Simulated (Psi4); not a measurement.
**P2 (diphosphorus): a chain of runs**

Wanted: a geometry optimisation (B3LYP-D3(BJ)/aug-cc-pVDZ), then the harmonic vibrations, then a single-point energy (MP2/cc-pVTZ) of P2 (diphosphorus). 

Program for the calculation: Psi4 1.11.

**The experiment to reproduce.**

From Huber and Herzberg, Constants of Diatomic Molecules, for the gas: bond length 1.8934 Å; harmonic wavenumber 780.77 cm⁻¹.

The runs below are set against these values where they give the same quantity.

**1. The structure to begin with**

P2: 2 atoms, total charge 0, spin state singlet. As SMILES, `P#P`. The bond length is the measured one. The run starts from this shape.

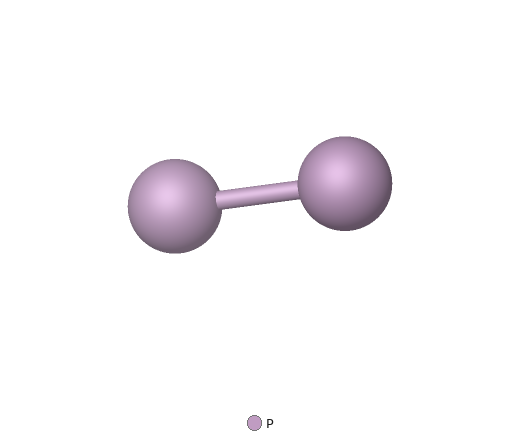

Viewed from a chosen angle; phosphorus pink.

**2. A geometry optimisation at B3LYP-D3(BJ)/aug-cc-pVDZ (density fitting) (run 1)**

File p2.in:

```
memory 1600 mb

molecule {
  0 1
  P      0.000000     0.000000     0.000000
  P      0.000000     0.000000     1.893400
  symmetry c1
}

set basis aug-cc-pVDZ
set geom_maxiter 60

e, wfn = optimize('b3lyp-d3bj', return_wfn=True)
```

Launch:

```sh
$ psi4 -i p2.in -o p2.out -n 1
```

p2.out:

```text
[...]
  Running in c1 symmetry.
[...]
  Nuclear repulsion =   62.884162036944126
[...]
  Multiplicity = 1
[...]
  Nalpha       = 15
  Nbeta        = 15
[...]
    Number of basis functions: 54
[...]
   @DF-RKS iter   1:  -682.67508261269484   -2.76058e-01   5.16884e-03 DIIS/ADIIS
[...]
   @DF-RKS iter   6:  -682.73503113582069   -1.13687e-13   2.87228e-09 DIIS
[...]
    Orbital Energies [Eh]
    ---------------------
    Doubly Occupied:
       1A    -77.114208     2A    -77.114207     3A     -6.584364
       4A     -6.584069     5A     -4.745627     6A     -4.745627
       7A     -4.745454     8A     -4.745454     9A     -4.743195
      10A     -4.741228    11A     -0.688098    12A     -0.471036
      13A     -0.300770    14A     -0.288397    15A     -0.288397
[...]
  @DF-RKS Final Energy:  -682.73503113582069
   => Energetics <=
    Nuclear Repulsion Energy =             62.3404362624351691
    One-Electron Energy =               -1067.7195534450195282
    Two-Electron Energy =                 360.0497338092675363
    DFT Exchange-Correlation Energy =     -37.4023023681003934
    Empirical Dispersion Energy =          -0.0033453944034313
    VV10 Nonlocal Energy =                  0.0000000000000000
    Total Energy =                       -682.7350311358206909
[...]
 Multipole Moments:
 ------------------------------------------------------------------------------------
     Multipole            Electronic (a.u.)      Nuclear  (a.u.)        Total (a.u.)
 ------------------------------------------------------------------------------------
 L = 1.  Multiply by 2.5417464519 to convert [e a0] to [Debye]
 Dipole X            :         -0.0000000            0.0000000           -0.0000000
 Dipole Y            :         -0.0000000            0.0000000           -0.0000000
 Dipole Z            :          0.0000008            0.0000000            0.0000008
 Magnitude           :                                                    0.0000008
[...]
  -Total Gradient:
     Atom            X                  Y                   Z
    ------   -----------------  -----------------  -----------------
       1       -0.000000000000     0.000000000000     0.000102805361
       2        0.000000000000    -0.000000000000    -0.000102805361
[...]
    Final optimized geometry and variables:
    Molecular point group: c1
    Full point group: D_inf_h
    Geometry (in Angstrom), charge = 0, multiplicity = 1:
    P            0.000000000000     0.000000000000    -0.954957003345
    P            0.000000000000     0.000000000000     0.954957003345
    Psi4 run time: 0:00:05.36
[...]
```

Standard output:

```text
Optimizer: Optimization complete!
```

Wall time 6.3 s (1 thread of Intel Xeon 6975P-C (Granite Rapids), shared host); peak memory 0.36 GiB.

The path in brief:

| step | energy from the first frame kept (eV) | largest force (eV/Å) |
| --- | --- | --- |
| 0 | 0.0000 | 0.6274 |
| 1 | -0.0049 | 0.1407 |
| 2 | -0.0052 | 0.0053 |

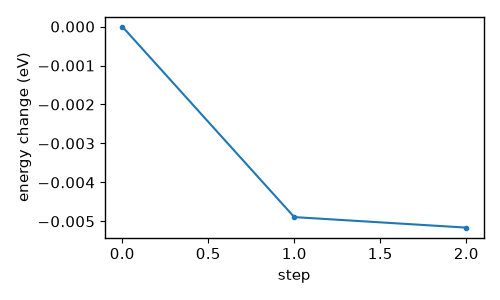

Energy along the run.

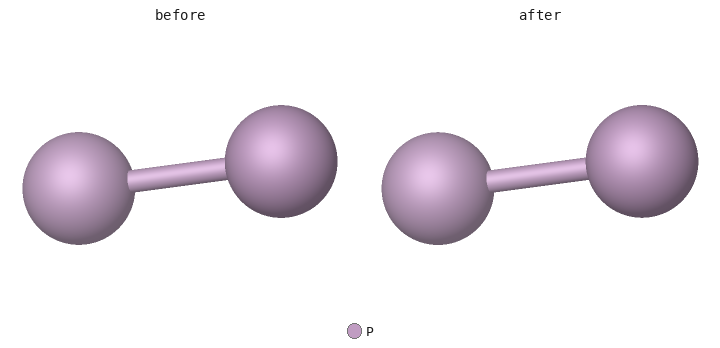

Before and after, at one scale.

After the run. Bond lengths: P1–P2 1.910 Å.

**3. The harmonic vibrations at B3LYP-D3(BJ)/aug-cc-pVDZ (density fitting) (run 2)**

File job.inp:

```
memory 1600 MB

molecule molecule1 {
  P      0.000000     0.000000    -0.008257
  P      0.000000     0.000000     1.901657
  units angstrom
  symmetry c1
}

set {
  basis                      aug-cc-pVDZ
  reference                  rks
  t                          400.0
  rotational_symmetry_number 2
}

e, wfn = frequencies("b3lyp-d3bj2b", return_wfn=True)
```

Launch:

```sh
$ psi4 job.inp job.out -n 1
```

job.out:

```text
[...]
  Running in c1 symmetry.
[...]
  Nuclear repulsion =   62.340436480778727
[...]
  Multiplicity = 1
[...]
  Nalpha       = 15
  Nbeta        = 15
[...]
    Number of basis functions: 54
[...]
   @DF-RKS iter   1:  -682.67708314560798   -2.94979e-01   5.08762e-03 DIIS/ADIIS
[...]
   @DF-RKS iter   7:  -682.73503069752746   -4.51337e-11   4.17154e-09 DIIS
[...]
    Orbital Energies [Eh]
    ---------------------
    Doubly Occupied:
       1A    -77.114126     2A    -77.114125     3A     -6.584312
       4A     -6.584015     5A     -4.745571     6A     -4.745571
       7A     -4.745398     8A     -4.745398     9A     -4.743146
      10A     -4.741171    11A     -0.688219    12A     -0.470962
      13A     -0.300764    14A     -0.288459    15A     -0.288459
[...]
  @DF-RKS Final Energy:  -682.73503069752746
   => Energetics <=
    Nuclear Repulsion Energy =             62.3623896938757980
    One-Electron Energy =               -1067.7641319647627824
    Two-Electron Energy =                 360.0726437039640473
    DFT Exchange-Correlation Energy =     -37.4025866845370771
    Empirical Dispersion Energy =          -0.0033454460674610
    VV10 Nonlocal Energy =                  0.0000000000000000
    Total Energy =                       -682.7350306975274634
[...]
 Multipole Moments:
 ------------------------------------------------------------------------------------
     Multipole            Electronic (a.u.)      Nuclear  (a.u.)        Total (a.u.)
 ------------------------------------------------------------------------------------
 L = 1.  Multiply by 2.5417464519 to convert [e a0] to [Debye]
 Dipole X            :          0.0000000            0.0000000            0.0000000
 Dipole Y            :         -0.0000000            0.0000000           -0.0000000
 Dipole Z            :         -0.0000000            0.0000000           -0.0000000
 Magnitude           :                                                    0.0000000
[...]
  -Total Gradient:
     Atom            X                  Y                   Z
    ------   -----------------  -----------------  -----------------
       1        0.000000000000    -0.000000000000     0.000577520251
       2        0.000000000001     0.000000000000    -0.000577520251
[...]
  ==> Harmonic Vibrational Analysis <==
[...]
  Freq [cm^-1]                 797.8243
[...]
  IR activ [km/mol]             0.0000
[...]
  Total E_0, Enthalpy at 0 [K]                                                         -682.73321356 [Eh]
[...]
  Total H, Enthalpy at  400.00 [K]                                                     -682.72856146 [Eh]
[...]
  Total G, Gibbs energy at  400.00 [K]                                                 -682.76324181 [Eh]
[...]
```

Wall time 11 s (1 thread of Intel Xeon 6975P-C (Granite Rapids), shared host); peak memory 0.35 GiB.

**4. A single-point energy at MP2/cc-pVTZ (density fitting, density fitting for correlation) (run 3)**

File job.py:

```python
import psi4

psi4.set_memory('1600 MB')
psi4.set_num_threads(1)
psi4.set_output_file('output.dat', False)

m = psi4.geometry("""
0 1
P      0.000000     0.000000    -0.008257
P      0.000000     0.000000     1.901657
symmetry c1
""")

options = {'basis': 'cc-pVTZ', 'freeze_core': True}
psi4.set_options(options)

energy_value = psi4.energy('mp2')
print('E =', round(energy_value, 9))
for k, v in sorted(psi4.core.scalar_variables().items()):
    print(f'{k:45s} {v:18.10f}')
```

Launch:

```sh
$ python job.py
```

output.dat:

```text
[...]
  Running in c1 symmetry.
[...]
  Nuclear repulsion =   62.340436480778742
[...]
  Multiplicity = 1
[...]
  Nalpha       = 15
  Nbeta        = 15
[...]
    Number of basis functions: 68
[...]
   @DF-RHF iter   1:  -681.48037959656972   -6.40432e-01   2.18634e-03 DIIS/ADIIS
[...]
   @DF-RHF iter   9:  -681.48844614853954   -2.95586e-12   1.70672e-09 DIIS
[...]
    Orbital Energies [Eh]
    ---------------------
    Doubly Occupied:
       1A    -79.975742     2A    -79.975736     3A     -7.518024
       4A     -7.517375     5A     -5.409763     6A     -5.408912
       7A     -5.408912     8A     -5.408672     9A     -5.408672
      10A     -5.407631    11A     -0.896539    12A     -0.607868
      13A     -0.406267    14A     -0.367718    15A     -0.367718
[...]
  @DF-RHF Final Energy:  -681.48844614853954
   => Energetics <=
    Nuclear Repulsion Energy =             62.3404364807787417
    One-Electron Energy =               -1067.4866676809106139
    Two-Electron Energy =                 323.6577850515923842
    Total Energy =                       -681.4884461485394240
[...]
 Multipole Moments:
 ------------------------------------------------------------------------------------
     Multipole            Electronic (a.u.)      Nuclear  (a.u.)        Total (a.u.)
 ------------------------------------------------------------------------------------
 L = 1.  Multiply by 2.5417464519 to convert [e a0] to [Debye]
 Dipole X            :         -0.0000000            0.0000000           -0.0000000
 Dipole Y            :         -0.0000000            0.0000000           -0.0000000
 Dipole Z            :          0.0000000            0.0000000            0.0000000
 Magnitude           :                                                    0.0000000
[...]
```

The script printed:

```text
E = -681.769341501
CURRENT CORRELATION ENERGY                         -0.2808953523
CURRENT ENERGY                                   -681.7693415008
CURRENT REFERENCE ENERGY                         -681.4884461485
CUSTOM SCS-MP2 CORRELATION ENERGY                  -0.2776797613
CUSTOM SCS-MP2 TOTAL ENERGY                      -681.7661259098
DD SOLVATION ENERGY                                 0.0000000000
HF KINETIC ENERGY                                 681.3433139158
HF POTENTIAL ENERGY                             -1362.8317600643
HF TOTAL ENERGY                                  -681.4884461485
HF VIRIAL RATIO                                     2.0002130090
MP2 CORRELATION ENERGY                             -0.2808953523
MP2 DOUBLES ENERGY                                 -0.2808953523
MP2 OPPOSITE-SPIN CORRELATION ENERGY               -0.2123630506
MP2 SAME-SPIN CORRELATION ENERGY                   -0.0685323017
MP2 SINGLES ENERGY                                 -0.0000000000
MP2 TOTAL ENERGY                                 -681.7693415008
NUCLEAR REPULSION ENERGY                           62.3404364808
ONE-ELECTRON ENERGY                             -1067.4866676809
PCM POLARIZATION ENERGY                             0.0000000000
PE ENERGY                                           0.0000000000
SCF ITERATION ENERGY                             -681.4884461485
SCF ITERATIONS                                      9.0000000000
SCF TOTAL ENERGY                                 -681.4884461485
SCS-MP2 CORRELATION ENERGY                         -0.2776797613
SCS-MP2 TOTAL ENERGY                             -681.7661259098
TWO-ELECTRON ENERGY                               323.6577850516
```

Wall time 1.9 s (1 thread of Intel Xeon 6975P-C (Granite Rapids), shared host); peak memory 0.28 GiB.

**5. Outcome**

| quantity | value |
| --- | --- |
| run 1, B3LYP-D3(BJ)/aug-cc-pVDZ: total energy at the end | -682.73503 Eh |
| run 1, B3LYP-D3(BJ)/aug-cc-pVDZ: dipole moment | 0.00 D |
| run 1, B3LYP-D3(BJ)/aug-cc-pVDZ: HOMO energy | -7.85 eV |
| run 1, B3LYP-D3(BJ)/aug-cc-pVDZ: LUMO energy | -2.83 eV |
| run 1, B3LYP-D3(BJ)/aug-cc-pVDZ: HOMO–LUMO gap | 5.02 eV |
| run 1, B3LYP-D3(BJ)/aug-cc-pVDZ: bond length | 1.910 Å |
| run 1, B3LYP-D3(BJ)/aug-cc-pVDZ: dispersion energy | -8.78 kJ/mol |
| run 2, B3LYP-D3(BJ)/aug-cc-pVDZ: harmonic wavenumber | 798 cm⁻¹ |
| run 2, B3LYP-D3(BJ)/aug-cc-pVDZ: zero-point energy | 4.8 kJ/mol |
| run 2, B3LYP-D3(BJ)/aug-cc-pVDZ: ideal-gas entropy at 400 K (symmetry number 2 as used) | 54.4 cal/(mol K) |
| run 3, MP2/cc-pVTZ: total energy | -681.76934 Eh |
| run 3, MP2/cc-pVTZ: HOMO energy (Hartree–Fock orbitals) | -10.01 eV |
| run 3, MP2/cc-pVTZ: LUMO energy (Hartree–Fock orbitals) | 0.60 eV |
| run 3, MP2/cc-pVTZ: HOMO–LUMO gap (Hartree–Fock orbitals) | 10.61 eV |
| run 3, MP2/cc-pVTZ: correlation energy (10 core orbitals frozen) | -280.9 mEh |

The optimisation (run 1, B3LYP-D3(BJ)/aug-cc-pVDZ) took 3 steps and changed the energy by -0.005 eV. The one mode (run 2, B3LYP-D3(BJ)/aug-cc-pVDZ) is real, so the shape is a minimum at this level. At B3LYP-D3(BJ)/aug-cc-pVDZ: Experiment gives 781 cm⁻¹ for the harmonic wavenumber (Huber and Herzberg, Constants of Diatomic Molecules), so the computed value is 17 cm⁻¹ (2.2 %) too high.
